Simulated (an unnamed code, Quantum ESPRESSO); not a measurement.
## RbPbCl3 (Pm-3m): third-order response

Aim: Raman and infrared lines of RbPbCl3 (Pm-3m).

Method: DFT LDA, scalar-relativistic, plane waves, PseudoDojo norm-conserving pseudopotentials, in Quantum ESPRESSO 8.0 development, patched.

**1. The structure**

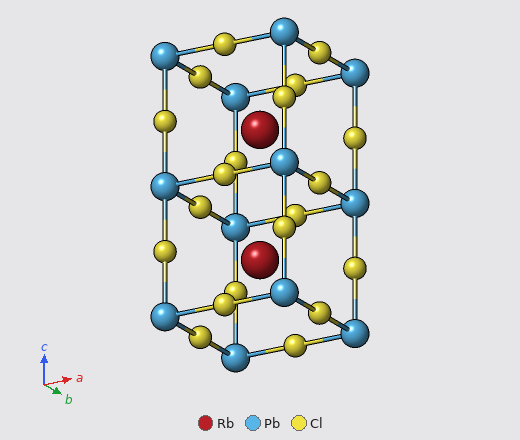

Start, viewed from a free direction; rubidium red, lead blue, chlorine yellow. 1×1×2 cells are drawn. Some periodic images of atoms are drawn too.

**2. A probe with smearing**

Before anything dear is run, a loose run with smearing shows whether this is a metal and how far the cell is from rest.

File probe.in:

```
 &control
    calculation='scf',
    prefix='x',
    outdir='./tmp',
    pseudo_dir='./pseudo',
    tprnfor=.true.,
    tstress=.true.,
    verbosity='high',
 /
 &system
    ibrav=0,
    nat=5,
    ntyp=3,
    ecutwfc=48.0,
    occupations='smearing',
    smearing='gaussian',
    degauss=0.01,
 /
 &electrons
    conv_thr=1.0d-07,
    mixing_beta=0.7,
    electron_maxstep=100,
 /
ATOMIC_SPECIES
 Rb     85.4678  Rb.upf
 Pb    207.2000  Pb.upf
 Cl     35.4500  Cl.upf
CELL_PARAMETERS angstrom
     5.723076000    0.000000000    0.000000000
     0.000000000    5.723076000    0.000000000
     0.000000000    0.000000000    5.723076000
ATOMIC_POSITIONS crystal
 Rb     0.500000000   0.500000000   0.500000000
 Pb     0.000000000   0.000000000   0.000000000
 Cl     0.500000000   0.000000000   0.000000000
 Cl     0.000000000   0.500000000   0.000000000
 Cl     0.000000000   0.000000000   0.500000000
K_POINTS automatic
 4 4 4 0 0 0
```

The run is started by

```sh
OMP_NUM_THREADS=1 mpirun -n 4 pw.x -nk 4 -in probe.in > probe.out
```

The log of the run:

```text
[banners, grids, parts of the stress and lines that vanish by symmetry left out]
Program PWSCF v.8.0dev
     Message from routine setup:
     using ibrav=0 with symmetry is DISCOURAGED, use correct ibrav instead
[...]
kinetic-energy cutoff     =      48.0000  Ry
     charge density cutoff     =     192.0000  Ry
     scf convergence threshold =      1.0E-07
[...]
Exchange-correlation= SLA-PW-NOGX-NOGC
                           (   1   4   0   0   0   0   0)
[...]
48 Sym. Ops., with inversion, found
[...]
(     0          1          0      )
                  (     0          0          1      )
[...]
(  0.0000000  1.0000000  0.0000000 )
                  (  0.0000000  0.0000000  1.0000000 )
[...]
(     0         -1          0      )
                  (     0          0          1      )
[...]
( -1.0000000  0.0000000  0.0000000 )
                  (  0.0000000  1.0000000  0.0000000 )
[...]
number of k points=    10  Gaussian smearing, width (Ry)=  0.0100
[...]
End of self-consistent calculation
[...]
the Fermi energy is     3.1127 ev
!    total energy              =    -293.63365837 Ry
[...]
convergence has been achieved in   7 iterations
[...]
atom    1 type  1   force =     0.00000000    0.00000000    0.00000000
     atom    2 type  2   force =     0.00000000    0.00000000    0.00000000
     atom    3 type  3   force =     0.00000000    0.00000000    0.00000000
     atom    4 type  3   force =     0.00000000    0.00000000    0.00000000
     atom    5 type  3   force =     0.00000000    0.00000000    0.00000000
[...]
Total force =     0.000000     Total SCF correction =     0.000000
[...]
total   stress  (Ry/bohr**3)                   (kbar)     P=      -26.49
[...]
XML data file, charge density, pseudopotentials, collected wavefunctions

   JOB DONE.
```

It took 8.4 s on 4 MPI ranks of Arm Neoverse V1, shared host.

This step gave:

```
volume per atom   : 37.49 Å³
pressure          : -2.649 GPa
gap on the k-mesh : 2.013 eV
```

A gap of 2.0 eV opens on this mesh, so the crystal is taken as an insulator; the start stands at -2.6 GPa.

**3. Relaxation**

Frequencies change by per cents with a per cent of volume, so the structure is first brought to rest at this level of theory.

relax.in, as its differences from probe.in of step 2:

```diff
@@ -1,3 +1,3 @@
  &control
-    calculation='scf',
+    calculation='vc-relax',
     prefix='x',
@@ -7,3 +7,5 @@
     tstress=.true.,
-    verbosity='high',
+    forc_conv_thr=2.0d-05,
+    etot_conv_thr=1.0d-07,
+    nstep=40,
  /
@@ -14,10 +16,14 @@
     ecutwfc=48.0,
-    occupations='smearing',
-    smearing='gaussian',
-    degauss=0.01,
+    occupations='fixed',
+    nbnd=24,
  /
  &electrons
-    conv_thr=1.0d-07,
+    conv_thr=1.0d-11,
     mixing_beta=0.7,
     electron_maxstep=100,
+ /
+ &ions
+ /
+ &cell
+    press_conv_thr=0.2,
  /
```

The run is started by

```sh
OMP_NUM_THREADS=1 mpirun -n 4 pw.x -nk 4 -in relax.in > relax.out
```

The log of the run:

```text
[banners, grids, parts of the stress and lines that vanish by symmetry left out]
[banner, memory and clock lines left out]
Program PWSCF v.8.0dev

[...]
kinetic-energy cutoff     =      48.0000  Ry
     charge density cutoff     =     192.0000  Ry
     scf convergence threshold =      1.0E-11
[...]
energy convergence thresh.=      1.0E-07
     force convergence thresh. =      2.0E-05
     press convergence thresh. =      2.0E-01
     Exchange-correlation= SLA-PW-NOGX-NOGC
                           (   1   4   0   0   0   0   0)
[...]
48 Sym. Ops., with inversion, found
[...]
number of k points=    10
[...]
End of self-consistent calculation
[...]
highest occupied, lowest unoccupied level (ev):     2.4389    4.4518
!    total energy              =    -293.63365839 Ry
[...]
convergence has been achieved in  11 iterations
[...]
atom    1 type  1   force =     0.00000000    0.00000000    0.00000000
     atom    2 type  2   force =     0.00000000    0.00000000    0.00000000
     atom    3 type  3   force =     0.00000000    0.00000000    0.00000000
     atom    4 type  3   force =     0.00000000    0.00000000    0.00000000
     atom    5 type  3   force =     0.00000000    0.00000000    0.00000000
     Total force =     0.000000     Total SCF correction =     0.000000
[...]
total   stress  (Ry/bohr**3)                   (kbar)     P=      -26.48
[...]
number of bfgs steps    =   0
[...]
CELL_PARAMETERS (angstrom)
[...]
ATOMIC_POSITIONS (crystal)
Rb               0.5000000000        0.5000000000        0.5000000000
Pb               0.0000000000        0.0000000000        0.0000000000
Cl               0.5000000000        0.0000000000        0.0000000000
Cl               0.0000000000        0.5000000000        0.0000000000
[...]
New effective cutoffs (rho, wfc):  193.45   48.43
[...]
End of self-consistent calculation
[...]
highest occupied, lowest unoccupied level (ev):     2.6211    4.5860
!    total energy              =    -293.63656960 Ry
[...]
convergence has been achieved in   7 iterations
[...]
atom    1 type  1   force =     0.00000000    0.00000000    0.00000000
     atom    2 type  2   force =     0.00000000    0.00000000    0.00000000
     atom    3 type  3   force =     0.00000000    0.00000000    0.00000000
     atom    4 type  3   force =     0.00000000    0.00000000    0.00000000
     atom    5 type  3   force =     0.00000000    0.00000000    0.00000000
     Total force =     0.000000     Total SCF correction =     0.000000
[...]
total   stress  (Ry/bohr**3)                   (kbar)     P=      -23.87
[...]
number of bfgs steps    =   1
[...]
WARNING: bfgs curvature condition failed, Theta= 0.896
[...]
CELL_PARAMETERS (angstrom)
[...]
ATOMIC_POSITIONS (crystal)
[...]
New effective cutoffs (rho, wfc):  196.10   49.09
[...]
End of self-consistent calculation
[...]
highest occupied, lowest unoccupied level (ev):     2.9031    4.7914
!    total energy              =    -293.64030529 Ry
[...]
convergence has been achieved in   9 iterations
[...]
atom    1 type  1   force =     0.00000000    0.00000000    0.00000000
     atom    2 type  2   force =     0.00000000    0.00000000    0.00000000
     atom    3 type  3   force =     0.00000000    0.00000000    0.00000000
[...]
total   stress  (Ry/bohr**3)                   (kbar)     P=      -12.56
[...]
number of bfgs steps    =   3
[...]
CELL_PARAMETERS (angstrom)
[...]
ATOMIC_POSITIONS (crystal)
[...]
New effective cutoffs (rho, wfc):  206.54   51.70
[...]
End of self-consistent calculation
[...]
highest occupied, lowest unoccupied level (ev):     4.0601    5.6085
!    total energy              =    -293.64678800 Ry
[...]
convergence has been achieved in  10 iterations
[...]
Total force =     0.000000     Total SCF correction =     0.000000
[...]
total   stress  (Ry/bohr**3)                   (kbar)     P=        0.15
[...]
number of bfgs steps    =   4
[...]
CELL_PARAMETERS (angstrom)
[...]
ATOMIC_POSITIONS (crystal)
[...]
New effective cutoffs (rho, wfc):  206.47   51.68
[...]
End of self-consistent calculation
[...]
highest occupied, lowest unoccupied level (ev):     4.0514    5.6025
!    total energy              =    -293.64678830 Ry
[...]
convergence has been achieved in   7 iterations
[...]
Total force =     0.000000     Total SCF correction =     0.000000
[...]
total   stress  (Ry/bohr**3)                   (kbar)     P=       -0.01
[...]
number of bfgs steps    =   5
[...]
small trust_radius: resetting bfgs history
[...]
CELL_PARAMETERS (angstrom)
[...]
ATOMIC_POSITIONS (crystal)
[...]
New effective cutoffs (rho, wfc):  206.47   51.68
[...]
End of self-consistent calculation
[...]
highest occupied, lowest unoccupied level (ev):     4.0515    5.6026
!    total energy              =    -293.64678830 Ry
[...]
convergence has been achieved in   3 iterations
[...]
atom    3 type  3   force =     0.00000000    0.00000000    0.00000000
     atom    4 type  3   force =     0.00000000    0.00000000    0.00000000
     atom    5 type  3   force =     0.00000000    0.00000000    0.00000000
     Total force =     0.000000     Total SCF correction =     0.000000
[...]
total   stress  (Ry/bohr**3)                   (kbar)     P=       -0.01
[...]
bfgs converged in   7 scf cycles and   6 bfgs steps
[...]
End of BFGS Geometry Optimization
     Final enthalpy           =    -293.6467883034 Ry
     File ./tmp/x.bfgs deleted, as requested
[...]
CELL_PARAMETERS (angstrom)
[...]
ATOMIC_POSITIONS (crystal)
[...]
Cl               0.0000000000        0.5000000000        0.0000000000
Cl               0.0000000000        0.0000000000        0.5000000000
[...]
Final scf calculation at the relaxed structure.
[...]
kinetic-energy cutoff     =      48.0000  Ry
     charge density cutoff     =     192.0000  Ry
     scf convergence threshold =      1.0E-13
[...]
press convergence thresh. =      2.0E-01
     Exchange-correlation= SLA-PW-NOGX-NOGC
                           (   1   4   0   0   0   0   0)
[...]
48 Sym. Ops., with inversion, found
[...]
number of k points=    10
[...]
End of self-consistent calculation
[...]
highest occupied, lowest unoccupied level (ev):     4.0518    5.6025
!    total energy              =    -293.64555132 Ry
[...]
convergence has been achieved in  12 iterations
[...]
atom    1 type  1   force =     0.00000000    0.00000000    0.00000000
     atom    2 type  2   force =     0.00000000    0.00000000    0.00000000
     atom    3 type  3   force =     0.00000000    0.00000000    0.00000000
     atom    4 type  3   force =     0.00000000    0.00000000    0.00000000
     atom    5 type  3   force =     0.00000000    0.00000000    0.00000000
     Total force =     0.000000     Total SCF correction =     0.000000
[...]
total   stress  (Ry/bohr**3)                   (kbar)     P=       -1.80
[...]
XML data file, charge density, pseudopotentials, collected wavefunctions
```

Run time: 61 s. Hardware: 4 MPI ranks.

Step by step:

```csv
step,energy less that of the first step (eV),largest force (eV/Å),pressure (GPa),volume (Å³)
1,0.0000,0.0000,-2.65,187.45
2,-0.0396,0.0000,-2.39,184.93
3,-0.0904,0.0000,-1.96,181.20
4,-0.1461,0.0000,-1.26,175.68
5,-0.1786,0.0000,0.01,167.63
6,-0.1786,0.0000,0.00,167.72
7,-0.1786,0.0000,0.00,167.72
8,-0.1618,0.0000,-0.18,167.72
```

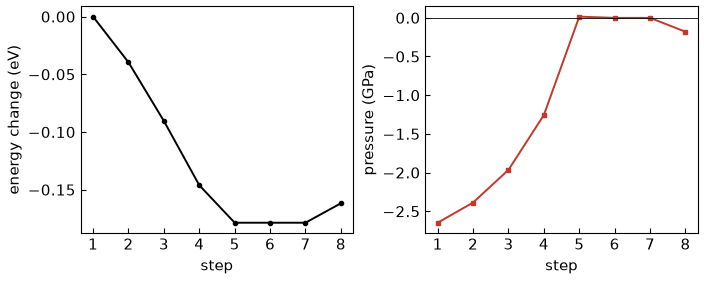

Energy and pressure along the relaxation.

```csv
"conventional cell, symmetrised",before,after,change
a (Å),5.723,5.515,-3.6 %
b (Å),5.723,5.515,-3.6 %
c (Å),5.723,5.515,-3.6 %
volume (Å³/atom),37.49,33.54,-10.5 %
```

The relaxed structure:

```
CELL_PARAMETERS angstrom
5.51481 0.00000 0.00000
0.00000 5.51481 0.00000
0.00000 0.00000 5.51481
ATOMIC_POSITIONS crystal
Rb 0.50000 0.50000 0.50000
Pb 0.00000 0.00000 0.00000
Cl 0.50000 0.00000 0.00000
Cl 0.00000 0.50000 0.00000
Cl 0.00000 0.00000 0.50000
```

The last row of the table of steps is pw.x's closing run on a basis chosen anew for the final cell, so its energy can jump.

Read from the output:

| Item | Value |
| --- | --- |
| volume per atom | 33.54 Å³ |
| pressure | -0.1800 GPa |
| gap on the k-mesh | 1.551 eV |

The volume changes by -10.5 % from the cell with which this run began.

**4. Relaxing the cell and atoms**

A variable-cell run keeps the plane waves of its start, so its end shows a stress on a fresh basis; a second run from that cell removes it.

Edit relax.in of step 3 so:

```diff
@@ -34,5 +34,5 @@
 CELL_PARAMETERS angstrom
-     5.723076000    0.000000000    0.000000000
-     0.000000000    5.723076000    0.000000000
-     0.000000000    0.000000000    5.723076000
+     5.514805770    0.000000000    0.000000000
+     0.000000000    5.514805770    0.000000000
+     0.000000000    0.000000000    5.514805770
 ATOMIC_POSITIONS crystal
```

The log of the run:

```text
[banners, grids, parts of the stress and lines that vanish by symmetry left out]
[banner, memory and clock lines left out]
Program PWSCF v.8.0dev

[...]
kinetic-energy cutoff     =      48.0000  Ry
     charge density cutoff     =     192.0000  Ry
     scf convergence threshold =      1.0E-11
[...]
energy convergence thresh.=      1.0E-07
     force convergence thresh. =      2.0E-05
     press convergence thresh. =      2.0E-01
     Exchange-correlation= SLA-PW-NOGX-NOGC
                           (   1   4   0   0   0   0   0)
[...]
48 Sym. Ops., with inversion, found
[...]
number of k points=    10
[...]
End of self-consistent calculation
[...]
highest occupied, lowest unoccupied level (ev):     4.0518    5.6025
!    total energy              =    -293.64555132 Ry
[...]
convergence has been achieved in  10 iterations
[...]
atom    1 type  1   force =     0.00000000    0.00000000    0.00000000
     atom    2 type  2   force =     0.00000000    0.00000000    0.00000000
     atom    3 type  3   force =     0.00000000    0.00000000    0.00000000
     atom    4 type  3   force =     0.00000000    0.00000000    0.00000000
     atom    5 type  3   force =     0.00000000    0.00000000    0.00000000
     Total force =     0.000000     Total SCF correction =     0.000000
[...]
total   stress  (Ry/bohr**3)                   (kbar)     P=       -1.80
[...]
number of bfgs steps    =   0
[...]
CELL_PARAMETERS (angstrom)
[...]
ATOMIC_POSITIONS (crystal)
Rb               0.5000000000        0.5000000000        0.5000000000
Pb               0.0000000000        0.0000000000        0.0000000000
Cl               0.5000000000        0.0000000000        0.0000000000
Cl               0.0000000000        0.5000000000        0.0000000000
[...]
New effective cutoffs (rho, wfc):  192.04   48.01
[...]
End of self-consistent calculation
[...]
highest occupied, lowest unoccupied level (ev):     4.0663    5.6125
!    total energy              =    -293.64556300 Ry
[...]
convergence has been achieved in   5 iterations
[...]
atom    1 type  1   force =     0.00000000    0.00000000    0.00000000
     atom    2 type  2   force =     0.00000000    0.00000000    0.00000000
     atom    3 type  3   force =     0.00000000    0.00000000    0.00000000
     atom    4 type  3   force =     0.00000000    0.00000000    0.00000000
     atom    5 type  3   force =     0.00000000    0.00000000    0.00000000
     Total force =     0.000000     Total SCF correction =     0.000000
[...]
total   stress  (Ry/bohr**3)                   (kbar)     P=       -1.51
[...]
number of bfgs steps    =   1
[...]
WARNING: bfgs curvature condition failed, Theta= 0.955
[...]
CELL_PARAMETERS (angstrom)
[...]
ATOMIC_POSITIONS (crystal)
[...]
New effective cutoffs (rho, wfc):  192.22   48.06
[...]
End of self-consistent calculation
[...]
highest occupied, lowest unoccupied level (ev):     4.0879    5.6274
!    total energy              =    -293.64557665 Ry
[...]
convergence has been achieved in   7 iterations
[...]
atom    1 type  1   force =     0.00000000    0.00000000    0.00000000
     atom    2 type  2   force =     0.00000000    0.00000000    0.00000000
     atom    3 type  3   force =     0.00000000    0.00000000    0.00000000
     atom    4 type  3   force =     0.00000000    0.00000000    0.00000000
[...]
Total force =     0.000000     Total SCF correction =     0.000000
[...]
total   stress  (Ry/bohr**3)                   (kbar)     P=       -1.07
[...]
number of bfgs steps    =   2
[...]
CELL_PARAMETERS (angstrom)
[...]
ATOMIC_POSITIONS (crystal)
[...]
New effective cutoffs (rho, wfc):  192.49   48.12
[...]
End of self-consistent calculation
[...]
highest occupied, lowest unoccupied level (ev):     4.1206    5.6499
!    total energy              =    -293.64558836 Ry
[...]
convergence has been achieved in   7 iterations
[...]
Total force =     0.000000     Total SCF correction =     0.000000
[...]
total   stress  (Ry/bohr**3)                   (kbar)     P=       -0.41
[...]
number of bfgs steps    =   3
[...]
CELL_PARAMETERS (angstrom)
[...]
ATOMIC_POSITIONS (crystal)
[...]
New effective cutoffs (rho, wfc):  192.65   48.16
[...]
End of self-consistent calculation
[...]
highest occupied, lowest unoccupied level (ev):     4.1405    5.6637
!    total energy              =    -293.64559032 Ry
[...]
convergence has been achieved in   7 iterations
[...]
Total force =     0.000000     Total SCF correction =     0.000000
[...]
total   stress  (Ry/bohr**3)                   (kbar)     P=        0.00
[...]
number of bfgs steps    =   4
[...]
small trust_radius: resetting bfgs history
[...]
CELL_PARAMETERS (angstrom)
[...]
ATOMIC_POSITIONS (crystal)
[...]
New effective cutoffs (rho, wfc):  192.65   48.16
[...]
End of self-consistent calculation
[...]
highest occupied, lowest unoccupied level (ev):     4.1405    5.6637
!    total energy              =    -293.64559032 Ry
[...]
convergence has been achieved in   2 iterations
[...]
atom    3 type  3   force =     0.00000000    0.00000000    0.00000000
     atom    4 type  3   force =     0.00000000    0.00000000    0.00000000
     atom    5 type  3   force =     0.00000000    0.00000000    0.00000000
     Total force =     0.000000     Total SCF correction =     0.000000
[...]
total   stress  (Ry/bohr**3)                   (kbar)     P=        0.00
[...]
bfgs converged in   6 scf cycles and   5 bfgs steps
[...]
End of BFGS Geometry Optimization
     Final enthalpy           =    -293.6455903197 Ry
     File ./tmp/x.bfgs deleted, as requested
[...]
CELL_PARAMETERS (angstrom)
[...]
ATOMIC_POSITIONS (crystal)
[...]
Cl               0.0000000000        0.5000000000        0.0000000000
Cl               0.0000000000        0.0000000000        0.5000000000
[...]
Final scf calculation at the relaxed structure.
[...]
kinetic-energy cutoff     =      48.0000  Ry
     charge density cutoff     =     192.0000  Ry
     scf convergence threshold =      1.0E-13
[...]
press convergence thresh. =      2.0E-01
     Exchange-correlation= SLA-PW-NOGX-NOGC
                           (   1   4   0   0   0   0   0)
[...]
48 Sym. Ops., with inversion, found
[...]
number of k points=    10
[...]
End of self-consistent calculation
[...]
highest occupied, lowest unoccupied level (ev):     4.1405    5.6637
!    total energy              =    -293.64548564 Ry
[...]
convergence has been achieved in  12 iterations
[...]
atom    1 type  1   force =     0.00000000    0.00000000    0.00000000
     atom    2 type  2   force =     0.00000000    0.00000000    0.00000000
     atom    3 type  3   force =     0.00000000    0.00000000    0.00000000
     atom    4 type  3   force =     0.00000000    0.00000000    0.00000000
     atom    5 type  3   force =     0.00000000    0.00000000    0.00000000
     Total force =     0.000000     Total SCF correction =     0.000000
[...]
total   stress  (Ry/bohr**3)                   (kbar)     P=       -0.15
[...]
XML data file, charge density, pseudopotentials, collected wavefunctions
```

Wall time 44 s (4 MPI ranks).

Step by step:

```csv
step,energy less that of the first step (eV),largest force (eV/Å),pressure (GPa),volume (Å³)
1,0.0000,0.0000,-0.18,167.72
2,-0.0002,0.0000,-0.15,167.57
3,-0.0003,0.0000,-0.11,167.34
4,-0.0005,0.0000,-0.04,166.99
5,-0.0005,0.0000,0.00,166.78
6,-0.0005,0.0000,0.00,166.78
7,0.0009,0.0000,-0.01,166.78
```

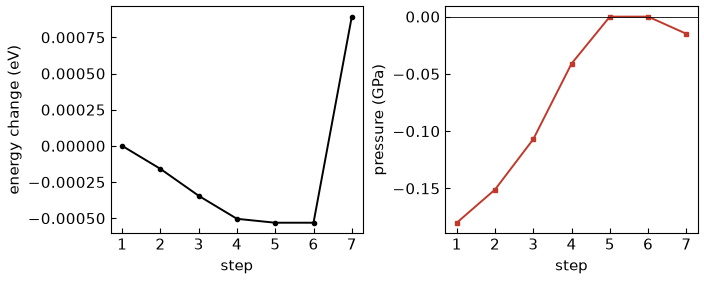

Energy and pressure along the relaxation.

```csv
"conventional cell, symmetrised",before,after,change
a (Å),5.515,5.504,-0.2 %
b (Å),5.515,5.504,-0.2 %
c (Å),5.515,5.504,-0.2 %
volume (Å³/atom),33.54,33.36,-0.6 %
```

The last row of the table of steps is pw.x's closing run on a basis chosen anew for the final cell, so its energy can jump.

Read from the output:

- volume per atom: 33.36 Å³
- pressure: -0.015 GPa
- gap on the k-mesh: 1.523 eV

The volume changes by -0.6 % from the cell with which this run began.

[end of part 1 of 3]

[Host names and launcher messages were left out of these logs when they were recorded.]

[Logs are printed without paths, hosts, clocks, repeated set-up lines and the standing remarks that a program may print on its own settings, such as how far it seeks lower states.]

[Hosts, paths, dates, database ids (printed as entryN), source tags and the programs' standing remarks are cut or masked in the printed files.]
